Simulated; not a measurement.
# LaZnGa (P6_3/mmc): melt, quench and glass

Aim: pack the atoms of LaZnGa (P6_3/mmc) at random at 1.15 times the crystal's volume, melt them at 2400 K, quench, and relax to a glass.

All numbers below are computed with an electronic-structure code (DFT PBEsol, scalar-relativistic, plane waves, PAW).

## 1. The structure to begin with

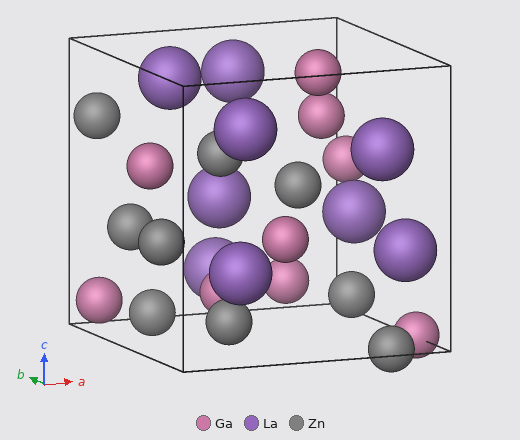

The starting structure, seen slightly off an axis (gallium pink, lanthanum purple, zinc grey). Each atom of the cell is drawn once.

The coordinates of this cell stand in the input of its own run.

The host was relaxed before at PBEsol: a = 4.476 Å, b = 4.476 Å, c = 7.764 Å, α = 90.00°, β = 90.00°, γ = 120.00° (conventional cell), 22.446 Å³/atom.

## 2. Relaxing the overlaps of the random packing

input.yaml

```yaml
crystal:
  lattice:
    - [8.8661392047, 0.0, 0.0]
    - [0.0, 8.8661392047, 0.0]
    - [0.0, 0.0, 8.8661392047]
  atoms:
    - { symbol: Ga, position: [0.3629525802, 0.5306791287, 0.1396825563] }
    - { symbol: Ga, position: [0.6801425972, 0.7229620098, 0.1254530813] }
    - { symbol: Ga, position: [0.0066112839, 0.7805970363, 0.0948761695] }
    - { symbol: Ga, position: [0.0437152355, 0.4224628719, 0.6221848301] }
    - { symbol: Ga, position: [0.6029148364, 0.2589721101, 0.9364299242] }
    - { symbol: Ga, position: [0.4733935997, 0.2415083051, 0.3647422121] }
    - { symbol: Ga, position: [0.9222498029, 0.7620957757, 0.5260276705] }
    - { symbol: Ga, position: [0.7316606901, 0.5320863597, 0.7312426635] }
    - { symbol: Ga, position: [0.9740149341, 0.2691406431, 0.9897587247] }
    - { symbol: La, position: [0.2296925809, 0.0635040192, 0.2931552506] }
    - { symbol: La, position: [0.4098104613, 0.6728440509, 0.44688307] }
    - { symbol: La, position: [0.7313855775, 0.9952504365, 0.7026684205] }
    - { symbol: La, position: [0.83002984, 0.0250378597, 0.3378332372] }
    - { symbol: La, position: [0.2610614298, 0.0939459935, 0.7897398258] }
    - { symbol: La, position: [0.1549684266, 0.5088032034, 0.9075345433] }
    - { symbol: La, position: [0.8435979927, 0.5073823667, 0.3909121148] }
    - { symbol: La, position: [0.4646094159, 0.6823257667, 0.8793202855] }
    - { symbol: La, position: [0.5217116712, 0.9687848394, 0.135205349] }
    - { symbol: Zn, position: [0.8074911053, 0.0953879418, 0.9823364839] }
    - { symbol: Zn, position: [0.858196727, 0.5634956889, 0.0901128824] }
    - { symbol: Zn, position: [0.1000767335, 0.7244806549, 0.3539398539] }
    - { symbol: Zn, position: [0.0500296251, 0.9019482044, 0.7167682124] }
    - { symbol: Zn, position: [0.595839176, 0.4181870973, 0.5165364412] }
    - { symbol: Zn, position: [0.246036437, 0.876233642, 0.0181120143] }
    - { symbol: Zn, position: [0.0208575842, 0.2687291697, 0.3835236757] }
    - { symbol: Zn, position: [0.2968349905, 0.3963766039, 0.6525763858] }
    - { symbol: Zn, position: [0.2931392106, 0.3138250791, 0.0774290135] }
basis:
  ecutwfc: 420
kpoints:
  mp_grid: { grid: [1, 1, 1] }
hamiltonian:
  xc: pbesol
scf:
  occupations: { method: gaussian, width: 0.1 }
  convergence: { dr2_threshold: 0.0001 }
output:
  forces: true
  stress: false
  eigenvalues: true
relax:
  adjacent_minimum: "off"
  f_tol: 0.3
  max_steps: 10
```

Launch:

```
$ dft run input.yaml --threads 8 --pin off --max-ram 14336MiB --backend cpu --events-out ev --progress --plain --runs-dir out
```

The log of the run:

```text
Warning: scf.convergence.dr2_threshold = 1e-4 eV is looser than this run's default, which is 1e-7 eV or tighter. The error in the forces grows as the threshold's square root, so leave the key out unless less accurate forces are enough
Warning: RAYON_NUM_THREADS=8 ignored (pool sized by the plan → 8); use --threads N
Engine: dft, aarch64-unknown-linux-gnu
Pseudopotentials: kind: paw
Pseudopotential: Ga, paw, valence charge 13, recommended cutoff 420 eV (normal), Ga.paw
Pseudopotential: La, paw, valence charge 11, recommended cutoff 420 eV (normal), La.paw
Pseudopotential: Zn, paw, valence charge 12, recommended cutoff 420 eV (normal), Zn.paw
Functional definition: PBEsol
  exchange = pbesol_x
  correlation = pbesol_c
Crystal: 27 atoms, lattice volume = 696.953 Å³
Basis set: ecut = 420 eV, 13613 PW (Γ), exchange–correlation on 120×120×120 points (8 copies of the dense FFT grid, shifted against one another)
Bands: 195, of which v1, the nominal top of the filled ones, is band 162 counted from 1 (161 counted from 0)
Symmetry: 1 space group operations
Space group: P1 (ITA 1), of the structure as read, at distance tolerance 8.9e-5 Å
k-points: 1
Non-local potential: Ga, projectors of the file, l = 0: 2, l = 1: 2, l = 2: 3, l = 3: 1
Non-local potential: La, projectors of the file, l = 0: 3, l = 1: 2, l = 2: 2, l = 3: 3
Non-local potential: Zn, projectors of the file, l = 0: 2, l = 1: 2, l = 2: 3, l = 3: 1
PAW form: soft (Blöchl's): semilocal exchange-correlation on the pseudo side does not see the compensation charge
PAW frozen core: Ga, regenerated for the run's functional, and the local potential with it (the file was generated under x = pbe(κ = 0.804, μ = 0.2195149727645171), c = pbe(β = 0.06672455060314922))
PAW frozen core: La, regenerated for the run's functional, and the local potential with it (the file was generated under x = pbe(κ = 0.804, μ = 0.2195149727645171), c = pbe(β = 0.06672455060314922))
PAW frozen core: Zn, regenerated for the run's functional, and the local potential with it (the file was generated under x = pbe(κ = 0.804, μ = 0.2195149727645171), c = pbe(β = 0.06672455060314922))
PAW one-centre angular grid: Ga, 590 points (default); XC on 64 Gauss nodes
PAW one-centre angular grid: La, 590 points (default); XC on 64 Gauss nodes
PAW one-centre angular grid: Zn, 590 points (default); XC on 64 Gauss nodes
Initial density: superposition of atomic densities (neutral atoms: chi_scale 0, normalization atom), corrected by the library's trained network
Initial wavefunctions: pseudopotential atomic-orbital guess
Functional: x = pbesol(κ = 0.804, μ = 0.12345679012345678), c = pbesol(β = 0.046)
SCF iter   1: F=—  HF=-118657.048369 eV  |F-HF|=—  |Δ(HF+E_count)|=         —  Δρ=8.18e-3  dr2=1.42e0  ethr=1.77e-3  ⟨swp⟩=8.0  Hψ=991  notcnv=0
preconditioner: auto → Resta (q_TF=auto, 2.401 Å⁻¹)  ε∞=5.8  [insulator: Δε(μ)=0.097 eV  Ē_g=11.184 eV  σ=0.100 eV  W_gap=0.51  n_scr=170 (ndim 8)  ℏωp=24.6 eV  f_vac=0.001  D(μ)=23.68/eV (n_scr^D=178)  ε∞_Penn≈5.8]
SCF iter   2: F=—  HF=-118656.914570 eV  |F-HF|=—  |Δ(HF+E_count)|=   1.34e-1  Δρ=4.69e-3  dr2=4.95e-1  ethr=4.37e-4  ⟨swp⟩=3.0  Hψ=262  notcnv=0  defer=22
SCF iter   3: F=—  HF=-118656.870280 eV  |F-HF|=—  |Δ(HF+E_count)|=   4.43e-2  Δρ=2.90e-3  dr2=1.79e-1  ethr=1.53e-4  ⟨swp⟩=2.0  Hψ=341  notcnv=0  defer=22
SCF iter   4: F=—  HF=-118656.850672 eV  |F-HF|=—  |Δ(HF+E_count)|=   1.96e-2  Δρ=1.10e-3  dr2=1.93e-2  ethr=5.53e-5  ⟨swp⟩=2.0  Hψ=205  notcnv=0  defer=22
SCF iter   5: F=—  HF=-118656.848772 eV  |F-HF|=—  |Δ(HF+E_count)|=   1.90e-3  Δρ=5.42e-4  dr2=4.96e-3  ethr=5.97e-6  ⟨swp⟩=2.0  Hψ=387  notcnv=0  defer=22
SCF iter   6: F=—  HF=-118656.848412 eV  |F-HF|=—  |Δ(HF+E_count)|=   3.59e-4  Δρ=2.39e-4  dr2=1.08e-3  ethr=1.53e-6  ⟨swp⟩=2.0  Hψ=255  notcnv=0  defer=22
SCF iter   7: F=—  HF=-118656.848413 eV  |F-HF|=—  |Δ(HF+E_count)|=   4.69e-7  Δρ=1.30e-4  dr2=5.43e-4  ethr=3.32e-7  ⟨swp⟩=2.0  Hψ=199  notcnv=0  defer=22
SCF iter   8: F=-118656.848369 eV  HF=-118656.848388 eV  |F-HF|=1.89e-5  |Δ(HF+E_count)|=   2.49e-5  Δρ=5.78e-5  dr2=4.57e-5  ethr=3.09e-8  ⟨swp⟩=13.0  Hψ=1111  notcnv=0
SCF 1 converged in 8 iterations: F = -118656.848369 eV  dr2 = 4.57e-5
relax step   1: F+E_penalty+E_count = -118656.84836904 eV  Δ(F+E_penalty+E_count) = +0.000e0 eV  max|allowed force component| = 4.224e0 eV/Å  Δτ_max = 0.0000 Å  (8 SCF iters, accepted)
[... 13 lines left out ...]
relax step   2: F+E_penalty+E_count = -118661.24660754 eV  Δ(F+E_penalty+E_count) = -4.398e0 eV  max|allowed force component| = 2.069e0 eV/Å  Δτ_max = 0.1947 Å  (8 SCF iters, accepted)
[... 21 lines left out ...]
relax step   4: F+E_penalty+E_count = -118665.73560766 eV  Δ(F+E_penalty+E_count) = -1.855e0 eV  max|allowed force component| = 1.029e0 eV/Å  Δτ_max = 0.1972 Å  (7 SCF iters, accepted)
[... 1 line left out ...]
relax step   6: F+E_penalty+E_count = -118667.95866802 eV  Δ(F+E_penalty+E_count) = -1.060e0 eV  max|allowed force component| = 5.321e-1 eV/Å  Δτ_max = 0.2000 Å  (7 SCF iters, accepted)
[... 1 line left out ...]
relax step   8: F+E_penalty+E_count = -118669.78926176 eV  Δ(F+E_penalty+E_count) = -8.691e-1 eV  max|allowed force component| = 4.109e-1 eV/Å  Δτ_max = 0.1956 Å  (7 SCF iters, accepted)
[... 21 lines left out ...]
relax step  10: F+E_penalty+E_count = -118671.15653480 eV  Δ(F+E_penalty+E_count) = -6.034e-1 eV  max|allowed force component| = 4.343e-1 eV/Å  Δτ_max = 0.1959 Å  (7 SCF iters, accepted)
Step failed. What follows is not a result of the run: it is the report of the last solve that finished, which converged after 7 SCF iterations.
Free energy (F): -118671.156535 eV
Harris-Foulkes:  -118671.156556 eV  (|F-HF|=2.13e-5)
Internal energy: -118671.132396 eV  (E = F + TS)
E sigma→0 (E₀):  -118671.144465 eV
Entropy (-TS):   -0.024139 eV (-0.894 meV/atom)
Fermi energy:    9.330241 eV
--- Per-component energies (eV) ---
  E_band       = -655.933763
  E_kinetic    = 3948.502297
  E_local      = -41942.608664  (includes V_loc(G=0)·N_el)
  E_nonlocal   = 10172.635318
  E_hartree    = 18610.612480
  E_xc         = -3089.026173
  E_vxc        = -2326.132438  (∫ρ·V_xc dr)
  E_paw        = -81549.444653  (= ΣΔE_a)
  E_vpaw       = -7729.412913  (= ΣTr[D̂ρ^β])
  E_aug_tail   = -0.004302  (compensation charges beyond the density's cutoff)
  E_ewald      = -24838.267279
  E_core_change = 16.468580  (= ΣΔE_core)
  E_smearing   = -0.024139  (= −TS)
  E_closure    = 0.000000  (closes the sum)
  Σ components = -118671.156535   (vs F -118671.156535, Δ=0.00e0)
--- Forces (eV/Å), atoms counted from 1 ---
  atom   1  Ga     0.23687821    -0.30079486    -0.14549030
  atom   2  Ga     0.18742650     0.00277049    -0.04458584
  atom   3  Ga     0.14677676     0.07011803     0.03281525
  atom   4  Ga    -0.05665948    -0.01217875     0.12609368
  atom   5  Ga    -0.14329945     0.00730326    -0.06923780
  atom   6  Ga    -0.08751401    -0.02108900    -0.03312490
  atom   7  Ga    -0.31624501    -0.13696174    -0.07536735
  atom   8  Ga     0.03210150    -0.10002143    -0.02220831
  atom   9  Ga    -0.14792024    -0.08690044    -0.04299255
  atom  10  La     0.01418937     0.10839380     0.18829475
  atom  11  La    -0.09521199    -0.07421418    -0.19347088
  atom  12  La    -0.03183796     0.07608742    -0.02102202
  atom  13  La     0.19823856     0.04006929     0.24558966
  atom  14  La    -0.21163305     0.03293584     0.08774683
  atom  15  La    -0.07906438    -0.05853269     0.16264501
  atom  16  La     0.04698677    -0.11004541     0.02012350
  atom  17  La     0.07967930     0.15938184    -0.02167474
  atom  18  La     0.15191672    -0.00258658     0.01528287
  atom  19  Zn    -0.01137780     0.00141724     0.15239421
  atom  20  Zn     0.00480555    -0.06886498    -0.05221494
  atom  21  Zn    -0.06515279     0.10784771     0.03350144
  atom  22  Zn    -0.23079885     0.05333055    -0.43428241
  atom  23  Zn     0.04033146     0.05501425    -0.09874641
  atom  24  Zn     0.20225548    -0.02460052     0.03257653
  atom  25  Zn     0.25273205     0.35958279     0.07988587
  atom  26  Zn    -0.04794688    -0.09425624    -0.04554421
  atom  27  Zn    -0.07078559     0.01712254     0.12458221
  max |Σ_I F_I| component: 1.57e-3 eV/Å
--- Band table (eV) ---
[... 1 line left out ...]
End of that report.
Error: geometry relaxation did not converge after 10 steps: max|allowed force component| = 4.34e-1 eV/Å (threshold 3.0e-1). Raise `relax.max_steps` over both its present limit and 10, loosen `relax.f_tol`, or start from a geometry closer to equilibrium. Where this run's directory can be resumed (`checkpoint.write`), a resume goes on for up to `relax.max_steps` more
```

It took 28 s on 8 threads of Arm Neoverse V1, shared host; peak memory 0.87 GiB.

The steps of the relaxation:

```csv
step,energy from step 1 (eV/cell),largest force component (eV/Å)
1,0.0000,4.2240
2,-4.3982,2.0691
3,-7.0324,1.4166
4,-8.8872,1.0292
5,-10.0498,0.7081
6,-11.1103,0.5321
7,-12.0718,0.4773
8,-12.9409,0.4109
9,-13.7048,0.3802
10,-14.3082,0.4343
```

Step 1 is the start. The run ended unconverged after 10 steps.

Largest move: Zn20, 1.32 Å.

## 3. The hot run at 2400 K

input.yaml

```yaml
crystal:
  lattice:
    - [8.8661392047, 0.0, 0.0]
    - [0.0, 8.8661392047, 0.0]
    - [0.0, 0.0, 8.8661392047]
  atoms:
    - { symbol: Ga, position: [0.4507903505, 0.4958400605, 0.1241354297] }
    - { symbol: Ga, position: [0.7386478882, 0.7535803179, 0.1453983487] }
    - { symbol: Ga, position: [0.0171125218, 0.8313775399, 0.1399285497] }
    - { symbol: Ga, position: [0.0530925569, 0.5015591226, 0.5672429548] }
    - { symbol: Ga, position: [0.5665092645, 0.2993752905, 0.8901572396] }
    - { symbol: Ga, position: [0.4753214339, 0.2885012226, 0.3616410622] }
    - { symbol: Ga, position: [0.8248403089, 0.754225469, 0.5692851063] }
    - { symbol: Ga, position: [0.8064042121, 0.5114794495, 0.7155906143] }
    - { symbol: Ga, position: [0.9949452401, 0.2633035582, 1.0697417197] }
    - { symbol: La, position: [0.2524343402, 0.0119757876, 0.3497092622] }
    - { symbol: La, position: [0.4375852793, 0.6723116863, 0.4043223231] }
    - { symbol: La, position: [0.6464990982, 1.0354499053, 0.6801509497] }
    - { symbol: La, position: [0.8640115865, 0.0183846651, 0.3578313995] }
    - { symbol: La, position: [0.240157858, 0.113235646, 0.8181611897] }
    - { symbol: La, position: [0.0921915369, 0.5517415063, 0.918315268] }
    - { symbol: La, position: [0.7761837302, 0.4752483469, 0.3279428546] }
    - { symbol: La, position: [0.528229243, 0.659907753, 0.8416058927] }
    - { symbol: La, position: [0.5274688218, 1.0241570531, 0.0989832192] }
    - { symbol: Zn, position: [0.8535059991, 0.0347372168, 0.95990293] }
    - { symbol: Zn, position: [0.7794024931, 0.477507955, -0.0017204783] }
    - { symbol: Zn, position: [0.0846044691, 0.7122669579, 0.3948436765] }
    - { symbol: Zn, position: [-0.0105899533, 0.8868360645, 0.7676293867] }
    - { symbol: Zn, position: [0.5784720814, 0.3866619868, 0.6094198247] }
    - { symbol: Zn, position: [0.2553565817, 0.8375736979, -0.0120744777] }
    - { symbol: Zn, position: [0.0994880612, 0.3173616988, 0.3581247628] }
    - { symbol: Zn, position: [0.3051880799, 0.4038400388, 0.6243690599] }
    - { symbol: Zn, position: [0.275171407, 0.2786072881, 0.1243466829] }
basis:
  ecutwfc: 420
kpoints:
  mp_grid: { grid: [1, 1, 1] }
hamiltonian:
  xc: pbesol
scf:
  occupations: { method: gaussian, width: 0.1 }
  convergence: { dr2_threshold: 1.0e-06 }
output:
  forces: true
  stress: true
  eigenvalues: true
md:
  timestep: 3.0
  n_steps: 240
  ensemble: nvt_langevin
  friction: 0.04
  temperature: 2400
  initial_velocities: maxwell_boltzmann
  seed: 823753
```

Launch:

```
$ dft run input.yaml --threads 8 --pin off --max-ram 14336MiB --backend cpu --events-out ev --progress --plain --runs-dir out
```

The log of the run, shortened:

```text
Warning: md: disabling space-group detection — thermal motion breaks the input geometry's symmetry, so no spatial operation reduces the k-mesh or symmetrises the density; time reversal is kept, so that k and −k are solved as one point where they differ and the mesh holds both, and exact [...]
Warning: scf.convergence.dr2_threshold = 1e-6 eV is looser than this run's default, which is 1e-7 eV or tighter. The error in the forces grows as the threshold's square root, so leave the key out unless less accurate forces are enough
Warning: output.stress: scf.convergence.dr2_threshold = 1e-6 eV is looser than the 2.7e-9 eV advised for a printed stress (1e-10 eV for each atom of the cell: 27). What an SCF threshold leaves in a stress goes as its square root, and in the free energy as the threshold itself, and one [...]
Warning: RAYON_NUM_THREADS=8 ignored (pool sized by the plan → 8); use --threads N
[...]
md step     8: t =    24.00 fs  T =  1408.7 K  F+E_penalty+E_count = -118669.68224561 eV  E_kin = 4.916325 eV  P_inst = -0.2741 GPa  (6 SCF iters)
[...]
md step    16: t =    48.00 fs  T =  2078.3 K  F+E_penalty+E_count = -118668.92612378 eV  E_kin = 7.253324 eV  P_inst = 0.4840 GPa  (6 SCF iters)
[...]
md step    24: t =    72.00 fs  T =  2630.2 K  F+E_penalty+E_count = -118667.44476078 eV  E_kin = 9.179546 eV  P_inst = 1.9243 GPa  (7 SCF iters)
[...]
md step    32: t =    96.00 fs  T =  2158.2 K  F+E_penalty+E_count = -118665.29117921 eV  E_kin = 7.532109 eV  P_inst = 2.8382 GPa  (7 SCF iters)
md step    33: t =    99.00 fs  T =  2320.8 K  F+E_penalty+E_count = -118665.01854599 eV  E_kin = 8.099490 eV  P_inst = 3.0506 GPa  (7 SCF iters)
md step    34: t =   102.00 fs  T =  2311.6 K  F+E_penalty+E_count = -118664.81834409 eV  E_kin = 8.067550 eV  P_inst = 3.1162 GPa  (7 SCF iters)
```

## 4. The output, continued: melt, thermostat set to 2400 K

The log, continued, shortened:

```text
md step    35: t =   105.00 fs  T =  2404.0 K  F+E_penalty+E_count = -118664.69251953 eV  E_kin = 8.390040 eV  P_inst = 3.1740 GPa  (8 SCF iters)
[...]
md step    67: t =   201.00 fs  T =  1961.8 K  F+E_penalty+E_count = -118665.78422910 eV  E_kin = 6.846842 eV  P_inst = 2.0917 GPa  (6 SCF iters)
[...]
md step    99: t =   297.00 fs  T =  1906.2 K  F+E_penalty+E_count = -118668.77600790 eV  E_kin = 6.652627 eV  P_inst = 0.3600 GPa  (6 SCF iters)
[...]
md step   131: t =   393.00 fs  T =  2216.7 K  F+E_penalty+E_count = -118664.68626908 eV  E_kin = 7.736409 eV  P_inst = 4.0259 GPa  (7 SCF iters)
[...]
md step   161: t =   483.00 fs  T =  2715.5 K  F+E_penalty+E_count = -118665.91191926 eV  E_kin = 9.477159 eV  P_inst = 3.7650 GPa  (7 SCF iters)
md step   162: t =   486.00 fs  T =  2547.5 K  F+E_penalty+E_count = -118665.72483118 eV  E_kin = 8.890768 eV  P_inst = 3.7745 GPa  (7 SCF iters)
```

(Part 1 of 4 ends here.)
